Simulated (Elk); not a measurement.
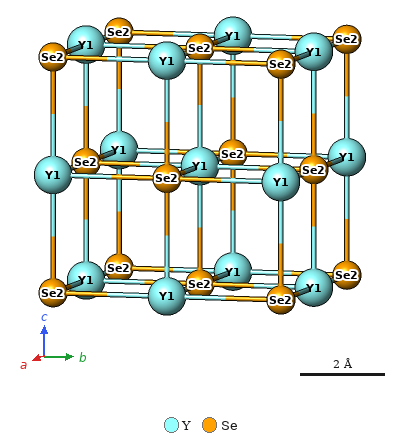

The structure (ball-and-stick view of the cell 4 times as large as that of the calculation, set on its symmetry axes, seen slightly off an axis; atoms are numbered from 1 in the order of the input). Near neighbours in the crystal (not all of them lie inside the picture): Y has 6 Se at 2.85 Å; Se has 6 Y at 2.85 Å.

Run report: YSe, single-point calculation

System: YSe (2 atoms in the cell).
Method: DFT, PBEsol, all-electron APW+lo, Dirac cores, scalar-relativistic bands; ground state, no spin polarisation (Elk 11.2.3 (patched build)).

The structure derives from an entry of the Crystallography Open Database.

**Input (elk.in)**
```
tasks
  0

xctype
  22

rgkmax
  7.5

gmaxvr
  14.0

lmaxapw
  9

lmaxo
  7

lmaxi
  2

nrmtscf
  1.5

lradstp
  4

nempty
  5

epspot
  1e-06

epsengy
  0.0001

maxscl
  150

swidth
  0.001

sppath
  './'

avec
  0.00000000000 5.38855404437 5.38855404437
  5.38855404437 0.00000000000 5.38855404437
  5.38855404437 5.38855404437 0.00000000000

atoms
  2
  'Y.in'
  1
  0.500000000000 0.500000000000 0.500000000000   0.000 0.000 0.000
  'Se.in'
  1
  0.000000000000 0.000000000000 0.000000000000   0.000 0.000 0.000

ngridk
  8 8 8
```

Hardware: 1 thread of Intel Xeon (Sapphire Rapids), 64 GiB of memory available, shared host.

Run as:
```bash
OMP_NUM_THREADS=1 elk
```

**Standard output**
```
┌─────────────────────────────────┐
│ Elk code version 11.2.3 started │
└─────────────────────────────────┘

Info(readinput): the functional depends on the density's gradient
 twice the muffin-tin radial points are taken where nrmtscf is not given

┌──────────────────┐
│ Current task : 0 │
└──────────────────┘

Info(findsymcrys): atomic basis shift (lattice) :
  0.5000000000      0.5000000000      0.5000000000
See GEOMETRY.OUT for new atomic positions

┌──────────────────┐
│ Elk code stopped │
└──────────────────┘
```

**INFO.OUT (set-up, first and last loops)**
```
┌─────────────────────────┐
│ Elk code version 11.2.3 │
└─────────────────────────┘

All units are atomic (Hartree, Bohr, etc.)

┌─────────────────────────────────────────────────┐
│ Ground-state run starting from atomic densities │
└─────────────────────────────────────────────────┘

Lattice vectors :
   0.000000000       5.388554044       5.388554044
   5.388554044       0.000000000       5.388554044
   5.388554044       5.388554044       0.000000000

Reciprocal lattice vectors :
 -0.5830121824      0.5830121824      0.5830121824
  0.5830121824     -0.5830121824      0.5830121824
  0.5830121824      0.5830121824     -0.5830121824

Unit cell volume      :    312.9296573
Brillouin zone volume :   0.7926708372

Muffin-tin inner radius fraction :   0.1000000000E-01

Nuclei treated as point charges

Species : 1 (Y)
 parameters loaded from : Y.in
 name : yttrium
 nuclear charge    :   -39.00000000
 electronic charge :    39.00000000
 atomic mass :    162065.4503
 muffin-tin radius :    2.580000000
 number of radial points in muffin-tin :    897
 inner part over the whole radius :   0.9473498142E-02
 number on inner part of muffin-tin    :    641
 approximate nuclear radius :   0.8135895711E-04
 number of mesh points to nuclear radius :    328
 atomic positions (lattice), magnetic fields (Cartesian) :
  1 :   0.00000000  0.00000000  0.00000000    0.00000000  0.00000000  0.00000000

Species : 2 (Se)
 parameters loaded from : Se.in
 name : selenium
 nuclear charge    :   -34.00000000
 electronic charge :    34.00000000
 atomic mass :    143935.2749
 muffin-tin radius :    2.380000000
 number of radial points in muffin-tin :    749
 inner part over the whole radius :   0.9410038713E-02
 number on inner part of muffin-tin    :    533
 approximate nuclear radius :   0.7785908700E-04
 number of mesh points to nuclear radius :    271
 atomic positions (lattice), magnetic fields (Cartesian) :
  1 :   0.50000000  0.50000000  0.50000000    0.00000000  0.00000000  0.00000000

Total number of atoms per unit cell :    2
Total muffin-tin volume :    128.4064589
 ratio of muffin-tin to unit cell volume :   0.4103364956

Spin treatment :
 spin-unpolarised

Number of Bravais lattice symmetries :   48
Number of crystal symmetries         :   48
Crystal has inversion symmetry
Real symmetric eigensolver will be used

k-point grid :      8     8     8
k-point offset :    0.000000000       0.000000000       0.000000000
k-point set is reduced with full crystal symmetry group
Total number of k-points :       29

Muffin-tin radius times maximum |G+k| :    7.500000000
 using average radius
Maximum |G+k| for APW functions       :    3.024193548
Maximum (1/2)|G+k|²                   :    4.572873309
Maximum |G| for potential and density :    14.00000000
Constant for pseudocharge density :    9
 order of it for each species :   16  16
 order of it for pair densities of each species (exact exchange by exxq0 0: 17) :   12  10
Radial integration step length :    4

G-vector grid sizes :     35    35    35
Number of G-vectors :    14361

Maximum angular momentum used for
 APW functions            :    9
 outer part of muffin-tin :    7
 inner part of muffin-tin :    2

Total nuclear charge    :   -73.00000000
Total core charge       :    46.00000000
Total valence charge    :    27.00000000
Total excess charge     :    0.000000000
Total electronic charge :    73.00000000

Effective Wigner radius, rₛ :    1.007732082

Number of empty states         :     10
Total number of valence states :     24
Total number of core states    :     46

Third-order local-orbitals added for an l without core states : T
Total number of local-orbitals :     33

Exchange-correlation functional :     22     0     0
 PBEsol, Phys. Rev. Lett. 100, 136406 (2008)
 gradient requirement :    1
 generalised gradient approximation (GGA)

Smearing type :    3
 Fermi-Dirac
Smearing width :   0.1000000000E-02
Effective electronic temperature (K) :    315.7750248

Mixing type :    3
 Broyden mixing, J. Phys. A: Math. Gen. 17, L317 (1984)

Kohn-Sham potential initialised from atomic data

┌──────────────────────────────┐
│ Self-consistent loop started │
└──────────────────────────────┘

┌─────────────────┐
│ Loop number : 1 │
└─────────────────┘

Energies :
 Fermi                       :     0.20833993173995
 sum of occupied eigenvalues :     -3409.4368793077
 electron kinetic            :      5975.7036258761
 core electron kinetic       :      5710.9937906426
 Coulomb                     :     -11594.526343365
 Coulomb potential           :     -9123.5216008255
 nuclear-nuclear             :     -703.51189101915
 electron-nuclear            :     -12672.589648281
 Hartree                     :      1781.5751959352
 Madelung                    :     -7032.7655429521
 xc potential                :     -261.61890435823
 exchange                    :     -189.99598201738
 correlation                 :     -4.1609383284308
 electron entropic           :    -0.13319405676525E-03
 total energy                :     -5812.9797710287

Charges :
 core                        :    46.00000000
 valence                     :    27.00000000
 interstitial                :    3.554368188
 muffin-tins (core leakage)
  species : 1 (Y)
   atom 1                    :    36.75493726     (  0.9548930219E-05)
  species : 2 (Se)
   atom 1                    :    32.69069455     (  0.6835432725E-04)
 total in muffin-tins        :    69.44563181
 total calculated charge     :    72.99940927
 total charge                :    73.00000000
 error                       :   0.5907269457E-03

[... loops left out ...]

┌──────────────────┐
│ Loop number : 14 │
└──────────────────┘

Energies :
 Fermi                       :     0.32941909617277
 sum of occupied eigenvalues :     -3401.3138839334
 electron kinetic            :      5976.8493263721
 core electron kinetic       :      5711.0538409950
 Coulomb                     :     -11595.120581234
 Coulomb potential           :     -9123.2302590771
 nuclear-nuclear             :     -703.51189101915
 electron-nuclear            :     -12674.105954059
 Hartree                     :      1782.4972638435
 Madelung                    :     -7033.5054516958
 xc potential                :     -254.93295122844
 exchange                    :     -190.03491199382
 correlation                 :     -4.1620508955037
 electron entropic           :    -0.15751843264212E-03
 total energy                :     -5812.4683752700

Charges :
 core                        :    46.00000000
 valence                     :    27.00000000
 interstitial                :    3.561615307
 muffin-tins (core leakage)
  species : 1 (Y)
   atom 1                    :    36.83618474     (  0.9217645164E-05)
  species : 2 (Se)
   atom 1                    :    32.60219995     (  0.6702114092E-04)
 total in muffin-tins        :    69.43838469
 total calculated charge     :    72.99942490
 total charge                :    73.00000000
 error                       :   0.5750961977E-03

┌──────────────────────────────┐
│ Self-consistent loop stopped │
└──────────────────────────────┘

Wrote STATE.OUT
```

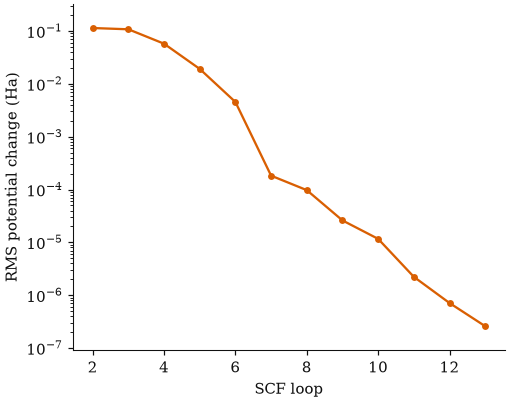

Convergence of the self-consistent field: RMS potential change against the SCF loop. The residual falls at every step.

**Key numbers**

```tsv
quantity	value
outcome	converged
space group (tolerance 0.01 Å)	Fm-3m (225)
total energy	−5812.468375 hartree
Fermi energy	0.329419 hartree
wall time	9.8 s
peak memory	0.07 GiB
```
